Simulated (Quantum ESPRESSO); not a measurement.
# Bands by layer and vacuum level of bilayer GeS2, part 4 of 7

Aim: the bands that angle-resolved photoemission would see on bilayer GeS2, and the vacuum level.

Quantum ESPRESSO 7.5; DFT, PBEsol, plane waves, ultrasoft GBRV pseudopotentials, scalar-relativistic.

So far, gap on the k-mesh (eV): step 2 (the crystal that the slab is cut from) 1.04.

## Step 6: Projected DOS and spectra

projwfc.x splits the states by atom and shell, which the spectra need, since each shell has its own cross section.

File projwfc.in:

```
&projwfc
  prefix = 'pes'
  outdir = './tmp'
  filpdos = 'pes'
  ngauss = 0
  degauss = 0.00882
  DeltaE = 0.05
  Emin = -29.88
  Emax = 12.12
/
```

Launch:

```
$ OMP_NUM_THREADS=1 mpirun -n 8 projwfc.x -in projwfc.in > projwfc.out
```

The log of the run:

```text
[banner, memory and clock lines left out]
Program PROJWFC v.7.5 starts

          URL

     ./tmp/pes.save/

     IMPORTANT: XC functional enforced from input :
     Exchange-correlation= PBESOL
                           (   1   4  10   8   0   0   0)
     Any further DFT definition will be discarded
     Please, verify this is what you really want

     negative rho (up, down):  5.691E-05 0.000E+00

     Gaussian broadening (read from input): ngauss,degauss=   0    0.008820

     Calling projwave ....
     one sub-group per band group will be used

     linear algebra parallelized on   4 procs

  Problem Sizes
  natomwfc =           34
  nx       =           17
  nbnd     =           35
  nkstot   =           25
  npwx     =         1052
  nkb      =          108

     Atomic states used for projection
     (read from pseudopotential files):

     state #   1: atom   1 (S  ), wfc  1 (l=0 m= 1)
     state #   2: atom   1 (S  ), wfc  2 (l=1 m= 1)
     state #   3: atom   1 (S  ), wfc  2 (l=1 m= 2)
     state #   4: atom   1 (S  ), wfc  2 (l=1 m= 3)
     state #   5: atom   2 (Ge ), wfc  1 (l=2 m= 1)
     state #   6: atom   2 (Ge ), wfc  1 (l=2 m= 2)
     state #   7: atom   2 (Ge ), wfc  1 (l=2 m= 3)
     state #   8: atom   2 (Ge ), wfc  1 (l=2 m= 4)
     state #   9: atom   2 (Ge ), wfc  1 (l=2 m= 5)
     state #  10: atom   2 (Ge ), wfc  2 (l=0 m= 1)
     state #  11: atom   2 (Ge ), wfc  3 (l=1 m= 1)
     state #  12: atom   2 (Ge ), wfc  3 (l=1 m= 2)
     state #  13: atom   2 (Ge ), wfc  3 (l=1 m= 3)
     state #  14: atom   3 (S  ), wfc  1 (l=0 m= 1)
     state #  15: atom   3 (S  ), wfc  2 (l=1 m= 1)
     state #  16: atom   3 (S  ), wfc  2 (l=1 m= 2)
     state #  17: atom   3 (S  ), wfc  2 (l=1 m= 3)
     state #  18: atom   4 (S  ), wfc  1 (l=0 m= 1)
     state #  19: atom   4 (S  ), wfc  2 (l=1 m= 1)
     state #  20: atom   4 (S  ), wfc  2 (l=1 m= 2)
     state #  21: atom   4 (S  ), wfc  2 (l=1 m= 3)
     state #  22: atom   5 (Ge ), wfc  1 (l=2 m= 1)
     state #  23: atom   5 (Ge ), wfc  1 (l=2 m= 2)
     state #  24: atom   5 (Ge ), wfc  1 (l=2 m= 3)
     state #  25: atom   5 (Ge ), wfc  1 (l=2 m= 4)
     state #  26: atom   5 (Ge ), wfc  1 (l=2 m= 5)
     state #  27: atom   5 (Ge ), wfc  2 (l=0 m= 1)
     state #  28: atom   5 (Ge ), wfc  3 (l=1 m= 1)
     state #  29: atom   5 (Ge ), wfc  3 (l=1 m= 2)
     state #  30: atom   5 (Ge ), wfc  3 (l=1 m= 3)
     state #  31: atom   6 (S  ), wfc  1 (l=0 m= 1)
     state #  32: atom   6 (S  ), wfc  2 (l=1 m= 1)
     state #  33: atom   6 (S  ), wfc  2 (l=1 m= 2)
     state #  34: atom   6 (S  ), wfc  2 (l=1 m= 3)

 k =   0.0000000000  0.0000000000  0.0000000000
==== e(   1) =   -25.52678 eV ====
     psi = 0.498*[#   8]+0.498*[#  25]
    |psi|^2 = 1.000
==== e(   2) =   -25.52675 eV ====
     psi = 0.498*[#   8]+0.498*[#  25]
    |psi|^2 = 1.000
==== e(   3) =   -25.51425 eV ====
     psi = 0.499*[#   7]+0.499*[#  24]
    |psi|^2 = 1.000
==== e(   4) =   -25.51423 eV ====
     psi = 0.499*[#   7]+0.499*[#  24]
    |psi|^2 = 1.000
==== e(   5) =   -25.51419 eV ====
     psi = 0.499*[#   6]+0.499*[#  23]
    |psi|^2 = 1.000
==== e(   6) =   -25.51415 eV ====
     psi = 0.499*[#   6]+0.499*[#  23]
    |psi|^2 = 1.000
==== e(   7) =   -25.49111 eV ====
     psi = 0.500*[#   5]+0.500*[#  22]
    |psi|^2 = 1.000
==== e(   8) =   -25.49101 eV ====
     psi = 0.500*[#   5]+0.500*[#  22]
    |psi|^2 = 1.000
==== e(   9) =   -25.44597 eV ====
     psi = 0.500*[#   9]+0.500*[#  26]
    |psi|^2 = 1.000
==== e(  10) =   -25.44596 eV ====
     psi = 0.500*[#   9]+0.500*[#  26]
    |psi|^2 = 1.000
==== e(  11) =   -15.37375 eV ====
     psi = 0.179*[#  10]+0.179*[#  27]+0.177*[#  14]+0.177*[#  18]+0.122*[#   1]
          +0.122*[#  31]+0.013*[#   2]+0.013*[#  32]+0.005*[#  15]+0.005*[#  19]
          +0.003*[#  11]+0.003*[#  28]
    |psi|^2 = 0.996
==== e(  12) =   -15.17325 eV ====
     psi = 0.180*[#  10]+0.180*[#  27]+0.154*[#   1]+0.154*[#  31]+0.124*[#  14]
          +0.124*[#  18]+0.025*[#  15]+0.025*[#  19]+0.014*[#   2]+0.014*[#  32]
          +0.001*[#  11]+0.001*[#  28]
    |psi|^2 = 0.995
==== e(  13) =   -13.36925 eV ====
     psi = 0.200*[#   1]+0.200*[#  31]+0.152*[#  14]+0.152*[#  18]+0.140*[#  11]
          +0.140*[#  28]+0.002*[#  10]+0.002*[#  27]+0.001*[#  15]+0.001*[#  19]
          +0.001*[#   2]+0.001*[#  32]
    |psi|^2 = 0.996
==== e(  14) =   -12.96885 eV ====
     psi = 0.196*[#  14]+0.196*[#  18]+0.174*[#   1]+0.174*[#  31]+0.121*[#  11]
          +0.121*[#  28]+0.005*[#  15]+0.005*[#  19]+0.001*[#   8]+0.001*[#  25]

    |psi|^2 = 0.996
==== e(  15) =    -6.99562 eV ====
     psi = 0.170*[#  15]+0.170*[#  19]+0.105*[#  10]+0.105*[#  27]+0.086*[#   1]
          +0.086*[#  31]+0.081*[#   2]+0.081*[#  32]+0.055*[#  14]+0.055*[#  18]

    |psi|^2 = 0.992
==== e(  16) =    -6.19597 eV ====
     psi = 0.134*[#   2]+0.134*[#  32]+0.117*[#  10]+0.117*[#  27]+0.107*[#  14]
          +0.107*[#  18]+0.082*[#   1]+0.082*[#  31]+0.055*[#  15]+0.055*[#  19]

    |psi|^2 = 0.991
[...]
psi = 0.320*[#  16]+0.320*[#  20]+0.145*[#  12]+0.145*[#  29]+0.030*[#   3]
          +0.030*[#  33]
[...]
psi = 0.281*[#   4]+0.281*[#  34]+0.160*[#  13]+0.160*[#  30]+0.053*[#  17]
          +0.053*[#  21]
[...]
psi = 0.301*[#   4]+0.301*[#  34]+0.160*[#  13]+0.160*[#  30]+0.034*[#  17]
          +0.034*[#  21]
[...]
psi = 0.280*[#  16]+0.280*[#  20]+0.169*[#  12]+0.169*[#  29]+0.045*[#   3]
          +0.045*[#  33]
[...]
psi = 0.247*[#   2]+0.247*[#  32]+0.231*[#  15]+0.231*[#  19]+0.006*[#   1]
          +0.006*[#  31]+0.004*[#  10]+0.004*[#  27]+0.003*[#  14]+0.003*[#  18]

[...]
psi = 0.253*[#   2]+0.253*[#  32]+0.197*[#  15]+0.197*[#  19]+0.024*[#  14]
          +0.024*[#  18]+0.010*[#  10]+0.010*[#  27]+0.007*[#  11]+0.007*[#  28]

[...]
psi = 0.393*[#  17]+0.393*[#  21]+0.099*[#   4]+0.099*[#  34]+0.004*[#  13]
          +0.004*[#  30]
[...]
psi = 0.397*[#   3]+0.397*[#  33]+0.081*[#  16]+0.081*[#  20]+0.019*[#  12]
          +0.019*[#  29]
[...]
psi = 0.393*[#   3]+0.393*[#  33]+0.095*[#  16]+0.095*[#  20]+0.007*[#  12]
          +0.007*[#  29]
[...]
psi = 0.390*[#  17]+0.390*[#  21]+0.088*[#   4]+0.088*[#  34]+0.016*[#  13]
          +0.016*[#  30]
[...]
+0.082*[#  19]+0.034*[#  14]+0.034*[#  18]+0.019*[#   1]+0.019*[#  31]

[...]
+0.031*[#  32]+0.030*[#  10]+0.030*[#  27]+0.021*[#  14]+0.021*[#  18]
          +0.010*[#  15]+0.010*[#  19]
[...]
+0.011*[#  18]+0.001*[#  10]+0.001*[#  27]
[...]
+0.005*[#  10]+0.005*[#  27]+0.005*[#   2]+0.005*[#  32]
[...]
+0.011*[#  27]+0.005*[#  17]+0.005*[#  21]
[...]
+0.014*[#  11]+0.014*[#  28]+0.010*[#  15]+0.010*[#  19]
[...]
+0.004*[#  10]+0.004*[#  27]+0.003*[#   4]+0.003*[#  34]
[...]
+0.010*[#  18]+0.003*[#   1]+0.003*[#  31]
[...]
+0.010*[#  19]+0.003*[#  14]+0.003*[#  18]
[...]
k =   0.0000000000 -0.5000000000  0.0000000000
[...]
psi = 0.498*[#   7]+0.498*[#  24]+0.001*[#   1]+0.001*[#  31]
[...]
psi = 0.498*[#   7]+0.498*[#  24]+0.001*[#   1]+0.001*[#  31]
[...]
psi = 0.398*[#   8]+0.398*[#  25]+0.101*[#   5]+0.101*[#  22]
[...]
psi = 0.398*[#   8]+0.398*[#  25]+0.101*[#   5]+0.101*[#  22]
[...]
psi = 0.399*[#   5]+0.399*[#  22]+0.101*[#   8]+0.101*[#  25]
[...]
psi = 0.399*[#   5]+0.399*[#  22]+0.101*[#   8]+0.101*[#  25]
[...]
+0.002*[#  17]+0.002*[#  21]
[...]
+0.002*[#  17]+0.002*[#  21]
[...]
+0.003*[#  17]+0.003*[#  21]
[...]
+0.003*[#  17]+0.003*[#  21]
[...]
+0.012*[#   4]+0.012*[#  34]+0.006*[#  11]+0.006*[#  28]
[...]
+0.012*[#   4]+0.012*[#  34]+0.006*[#  11]+0.006*[#  28]
[...]
psi = 0.359*[#  16]+0.359*[#  20]+0.135*[#  12]+0.135*[#  29]
[...]
psi = 0.359*[#  16]+0.359*[#  20]+0.135*[#  12]+0.135*[#  29]
[...]
+0.002*[#  13]+0.002*[#  30]
[...]
+0.002*[#  13]+0.002*[#  30]
[...]
psi = 0.330*[#  12]+0.330*[#  29]+0.128*[#  16]+0.128*[#  20]
[...]
psi = 0.330*[#  12]+0.330*[#  29]+0.128*[#  16]+0.128*[#  20]
[...]
+0.002*[#  11]+0.002*[#  28]
[...]
k =   0.1250000000  0.1250000000  0.0000000000
[...]
k =   0.1250000000  0.2500000000  0.0000000000
[...]
k =   0.1250000000  0.3750000000  0.0000000000
[...]
k =   0.1250000000 -0.5000000000  0.0000000000
[...]
psi = 0.498*[#   7]+0.498*[#  24]+0.001*[#   1]+0.001*[#  31]
[...]
psi = 0.498*[#   7]+0.498*[#  24]+0.001*[#   1]+0.001*[#  31]
[...]
psi = 0.389*[#   5]+0.389*[#  22]+0.110*[#   8]+0.110*[#  25]
[...]
psi = 0.389*[#   5]+0.389*[#  22]+0.110*[#   8]+0.110*[#  25]
[...]
k =   0.2500000000  0.2500000000  0.0000000000
[...]
k =   0.2500000000  0.3750000000  0.0000000000
[...]
[... cut ...]
*[#  20]+0.152*[#   4]
[...]
+0.003*[#  21]+0.003*[#  27]
[...]
+0.003*[#  21]+0.003*[#  27]
[...]
k =   0.1250000000  0.0000000000  0.0000000000
[...]
psi = 0.382*[#   8]+0.382*[#  25]+0.116*[#   6]+0.116*[#  23]
[...]
psi = 0.382*[#   8]+0.382*[#  25]+0.116*[#   6]+0.116*[#  23]
[...]
psi = 0.499*[#   7]+0.499*[#  24]
[...]
psi = 0.499*[#   7]+0.499*[#  24]
[...]
psi = 0.497*[#   5]+0.497*[#  22]+0.001*[#   8]+0.001*[#  25]
[...]
psi = 0.500*[#   9]+0.500*[#  26]
[...]
psi = 0.500*[#   9]+0.500*[#  26]
[...]
+0.001*[#   2]+0.001*[#  15]+0.001*[#  19]+0.001*[#  32]
[...]
+0.001*[#   8]+0.001*[#  25]
[...]
+0.008*[#  16]+0.008*[#  20]
[...]
+0.005*[#  28]+0.001*[#   3]+0.001*[#  33]
[...]
+0.008*[#  29]+0.008*[#  31]
[...]
+0.021*[#  14]+0.021*[#  18]+0.006*[#  11]+0.006*[#  28]
[...]
+0.002*[#   1]+0.002*[#  31]
[...]
+0.003*[#  12]+0.003*[#  29]+0.003*[#  14]+0.003*[#  18]
[...]
+0.003*[#  29]+0.001*[#   3]+0.001*[#  33]
[...]
+0.005*[#  11]+0.005*[#  28]+0.001*[#  10]+0.001*[#  27]
[...]
+0.002*[#  10]+0.002*[#  27]
[...]
+0.001*[#   1]+0.001*[#  31]
[...]
k =   0.2500000000  0.0000000000  0.0000000000
[...]
psi = 0.402*[#   6]+0.402*[#  23]+0.096*[#   8]+0.096*[#  25]
[...]
psi = 0.402*[#   6]+0.402*[#  23]+0.095*[#   8]+0.095*[#  25]
[...]
psi = 0.499*[#   7]+0.499*[#  24]
[...]
psi = 0.499*[#   7]+0.499*[#  24]
[...]
psi = 0.500*[#   9]+0.500*[#  26]
[...]
psi = 0.500*[#   9]+0.500*[#  26]
[...]
+0.006*[#  28]+0.001*[#   3]+0.001*[#  33]
[...]
+0.001*[#   2]+0.001*[#  32]+0.001*[#  16]+0.001*[#  20]
[...]
+0.015*[#  19]+0.002*[#   3]+0.002*[#  33]
[...]
+0.017*[#  29]+0.002*[#   3]+0.002*[#  33]
[...]
+0.024*[#  28]+0.003*[#  10]+0.003*[#  27]
[...]
+0.007*[#  27]+0.006*[#   1]+0.006*[#  31]
[...]
+0.005*[#  29]
[...]
+0.002*[#  28]
[...]
+0.001*[#   1]+0.001*[#  31]+0.001*[#  12]+0.001*[#  29]
[...]
+0.004*[#  30]
[...]
==== e(  26) =    -0.47550 eV ====
     psi = 0.434*[#  17]+0.434*[#  21]+0.051*[#   4]+0.051*[#  34]+0.009*[#  13]
          +0.009*[#  30]
    |psi|^2 = 0.988
==== e(  27) =     1.06978 eV ====
     psi = 0.150*[#  10]+0.150*[#  27]+0.139*[#   2]+0.139*[#  32]+0.080*[#  11]
          +0.080*[#  28]+0.053*[#   1]+0.053*[#  31]+0.024*[#  15]+0.024*[#  19]
          +0.021*[#  16]+0.021*[#  20]+0.002*[#  12]+0.002*[#  29]
    |psi|^2 = 0.941
==== e(  28) =     1.42258 eV ====
     psi = 0.125*[#  10]+0.125*[#  27]+0.116*[#  11]+0.116*[#  28]+0.105*[#   2]
          +0.105*[#  32]+0.063*[#   1]+0.063*[#  31]+0.036*[#  15]+0.036*[#  19]
          +0.013*[#  16]+0.013*[#  20]+0.002*[#  14]+0.002*[#  18]
    |psi|^2 = 0.919
==== e(  29) =     3.34749 eV ====
     psi = 0.170*[#  11]+0.170*[#  28]+0.130*[#  16]+0.130*[#  20]+0.037*[#  10]
          +0.037*[#  27]+0.014*[#   1]+0.014*[#  31]+0.011*[#   3]+0.011*[#  33]
          +0.011*[#  14]+0.011*[#  18]+0.010*[#  12]+0.010*[#  29]+0.008*[#   2]
          +0.008*[#  32]
    |psi|^2 = 0.787
==== e(  30) =     3.86707 eV ====
     psi = 0.158*[#  16]+0.158*[#  20]+0.089*[#  11]+0.089*[#  28]+0.051*[#  12]
          +0.051*[#  29]+0.050*[#  10]+0.050*[#  27]+0.028*[#   3]+0.028*[#  33]
          +0.010*[#   2]+0.010*[#  32]+0.005*[#   1]+0.005*[#  31]+0.002*[#  15]
          +0.002*[#  19]
    |psi|^2 = 0.787
==== e(  31) =     4.47033 eV ====
     psi = 0.210*[#  12]+0.210*[#  29]+0.075*[#  14]+0.075*[#  18]+0.053*[#  11]
          +0.053*[#  28]+0.050*[#   3]+0.050*[#  33]+0.048*[#  15]+0.048*[#  19]
          +0.009*[#  10]+0.009*[#  27]+0.007*[#   2]+0.007*[#  32]+0.001*[#  16]
          +0.001*[#  20]+0.001*[#   1]+0.001*[#  31]
    |psi|^2 = 0.910
==== e(  32) =     4.97198 eV ====
     psi = 0.309*[#  13]+0.309*[#  30]+0.115*[#   4]+0.115*[#  34]+0.040*[#  17]
          +0.040*[#  21]
    |psi|^2 = 0.926
==== e(  33) =     5.06599 eV ====
     psi = 0.316*[#  13]+0.316*[#  30]+0.119*[#   4]+0.119*[#  34]+0.034*[#  17]
          +0.034*[#  21]
    |psi|^2 = 0.939
```

The job ended after 1.7 s (8 MPI ranks of Arm Neoverse N1, shared host).

Numbers from this step:

```
zero of energy                                 : valence-band maximum
gap from the DOS mesh                          : 1.208 eV
share of occupied states in no projected shell : 0.0054 of the occupied states in the window
```

The DOS has structure finer than the step of the table below, so its rows give means over 2 eV, whole bins alone (the curve runs from -25.4 to 5.27 eV). Peaks (eV: height): total -25.0: 81.9; S 3p -3.7: 5.04, -3.1: 4.68, -1.9: 5.56, -0.4: 4.6; S 3s -13.7: 1.75, -12.4: 7.18; Ge 4p -12.4: 1.92, 3.8: 1.78, 4.3: 3.01, 4.9: 2.96; Ge 4s -13.7: 0.753, -9.1: 0.575, -8.1: 1.08, 2.3: 1.58.

The DOS by E, zero at the valence-band maximum; means over each step; values in states/eV/cell:

```csv
E (eV),total,S 3p,S 3s,Ge 4p,Ge 4s,Ge 3d
-24,2.97,0.00193,0.00147,1.9e-4,2.5e-5,2.97
-22,0,0,0,0,0,0
-20,0,0,0,0,0,0
-18,0,0,0,0,0,0
-16,0.00703,2.7e-4,0.00416,1.1e-4,0.00246,0
-14,1.69,0.107,0.984,0.153,0.433,0.00156
-12,2.31,0.0338,1.76,0.466,0.0385,0.00583
-10,0.141,0.0516,0.0104,0.00220,0.0754,0
-8,1.42,0.510,0.268,0.124,0.500,7.0e-4
-6,1.04,0.538,0.143,0.216,0.127,4.1e-4
-4,3.99,2.70,0.232,0.980,0.0368,0.00226
-2,3.88,3.47,0.0892,0.252,0.0138,0.00252
0,1.53,1.48,0.00649,0.0200,0.00113,7.2e-4
2,2.19,0.998,0.127,0.301,0.601,4.3e-4
4,3.48,1.02,0.169,1.59,0.0817,7.2e-4
```

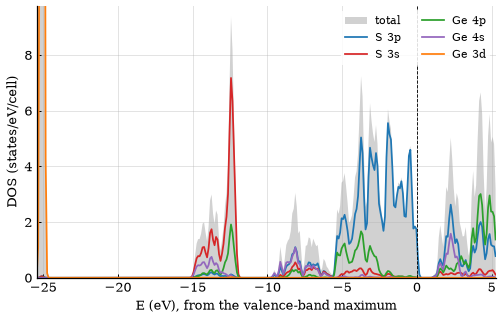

DOS, plotted against E. The peaks of deep states run off the scale.

Sums over each group's atoms; a table of it gives point samples, which can step over narrow peaks. The DOS of the group by E, zero at the valence-band maximum; 7 of 12 lines; values in states/eV:

```csv
E (eV),other layers: S 3p,layer 1: S 3p,layer 3: S 3p,other layers: S 3s,layer 2: Ge 4p,other layers: Ge 4p,layer 1: S 3s
-25.0,0.0196,0.00975,0.00987,0.0163,0.00196,0.00196,0.00812
-22.5,0,0,0,0,0,0,0
-20.0,0,0,0,0,0,0,0
-17.5,0,0,0,0,0,0,0
-15.0,0.00430,0.00280,0.00150,0.0625,0.00217,0.00217,0.0256
-12.5,0.0441,0.0185,0.0255,2.61,0.707,0.707,1.30
-10.0,0,0,0,0,0,0,0
-7.5,0.124,0.0588,0.0653,0.0848,0.0169,0.0169,0.0441
-5.0,1.04,0.332,0.706,0.0610,0.540,0.540,0.0336
-2.5,1.43,0.794,0.641,0.0492,0.154,0.154,0.0219
0.0,0.654,0.332,0.322,3.2e-5,0.00622,0.00622,1.0e-5
2.5,0.840,0.417,0.423,0.0725,0.161,0.161,0.0317
5.0,0.595,0.310,0.285,0.132,1.20,1.20,0.0729
```

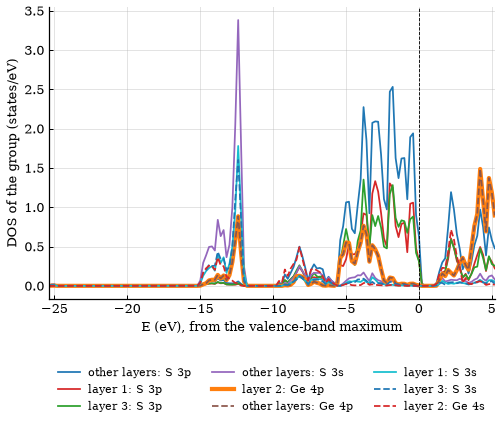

DOS of the group, plotted against E.

Simulated valence spectra by photon energy, shown to 13 eV, since a deeper line would dwarf them at some energies; the 100 % can be that line's tail at the edge; this run's widths, added to any smearing of the DOS itself: Gaussian 0.2 eV, Lorentzian 0.05 eV plus 0.03 an eV of depth. Table of intensity by binding energy, zero at the valence-band maximum; values in % of the maximum within 13 eV:

```csv
binding energy (eV),21.2 eV,100 eV,1486.7 eV,2984.3 eV,5950 eV
-1,0.813,1.00,0.452,0.281,0.210
0,28.0,27.8,6.86,3.35,1.67
1,63.8,62.2,16.5,8.60,4.76
2,87.4,86.8,24.3,13.8,8.66
3,98.5,99.3,33.1,21.6,15.4
4,67.9,59.1,29.0,21.0,16.2
5,45.0,34.5,20.1,14.7,11.4
6,5.94,9.29,7.79,7.71,8.29
7,10.2,18.3,18.0,18.9,21.4
8,15.9,25.1,25.7,27.5,31.8
9,5.78,10.3,11.2,12.4,14.8
10,0.802,2.84,3.05,2.96,3.15
11,0.321,4.33,4.92,4.72,4.73
12,-,38.4,45.1,44.9,44.8
```

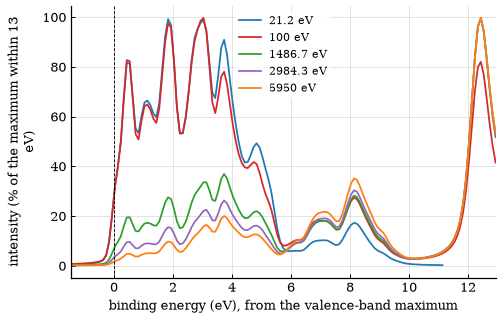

Intensity against binding energy.

Maxima picked by a test of local sharpness, so broad peaks and shoulders can be missing; peaks within 0.45 eV of a curve's cut are left out. Valence peaks, by row, the first 40 of 47 rows:

```csv
photon energy (eV),binding energy (eV),height (% of the maximum within 13 eV),main shell,its share (%)
21.2,8.159,17.37,S 3p,85.49
21.2,7.159,10.34,S 3p,89.21
21.2,4.809,49.31,S 3p,76.59
21.2,3.709,91.41,S 3p,82.36
21.2,3.009,99.06,S 3p,88.78
21.2,1.859,100,S 3p,97.41
21.2,1.109,66.69,S 3p,98.83
21.2,0.4586,83.8,S 3p,99.07
100,13.56,33.54,S 3s,81.98
100,12.41,82.56,S 3s,95.24
100,8.159,27.5,S 3p,52.13
100,6.909,18.36,S 3p,48.05
100,4.759,41.91,S 3p,85.85
100,3.709,78.57,S 3p,90.07
100,3.009,100,S 3p,92.25
100,1.859,98.49,S 3p,97.61
100,1.109,65.17,S 3p,98.3
100,0.4586,84.95,S 3p,99.15
1487,13.61,43.95,S 3s,73.69
1487,12.41,100,S 3s,89.85
1487,8.159,28.35,Ge 4s,46.36
1487,7.109,18.13,S 3s,43.08
1487,4.809,22.02,S 3p,40.56
1487,3.709,37,S 3p,48.38
1487,3.109,33.98,S 3p,55.46
1487,1.859,27.8,S 3p,80.62
1487,1.109,17.35,S 3p,88.34
1487,0.5086,20,S 3p,93.4
2984,13.66,46.29,S 3s,70.86
2984,12.41,100,S 3s,91.21
2984,8.159,30.52,Ge 4s,57.28
2984,7.159,19.14,Ge 4s,49.86
2984,4.809,16.28,Ge 4p,38.34
2984,3.759,26.3,Ge 4p,33.07
2984,3.109,22.71,S 3p,38.43
2984,1.859,15.72,S 3p,66.55
2984,1.159,9.078,S 3p,78.56
2984,0.5086,9.838,S 3p,88.27
5950,13.66,49.99,S 3s,66.54
5950,12.41,100,S 3s,92.34
```

(Part 4 of 7 ends here.)

[Logs are printed without paths, hosts, clocks, repeated set-up lines and the standing remarks that a program may print on its own settings, such as how far it seeks lower states.]

[Hosts, paths, dates, database ids (printed as entryN), source tags and the programs' standing remarks are cut or masked in the printed files.]

[Maps of the electrostatic potential energy from the unnamed code leave out the sawtooth potential of an applied field or a dipole correction, so their vacuum need not be flat; work functions include it.]
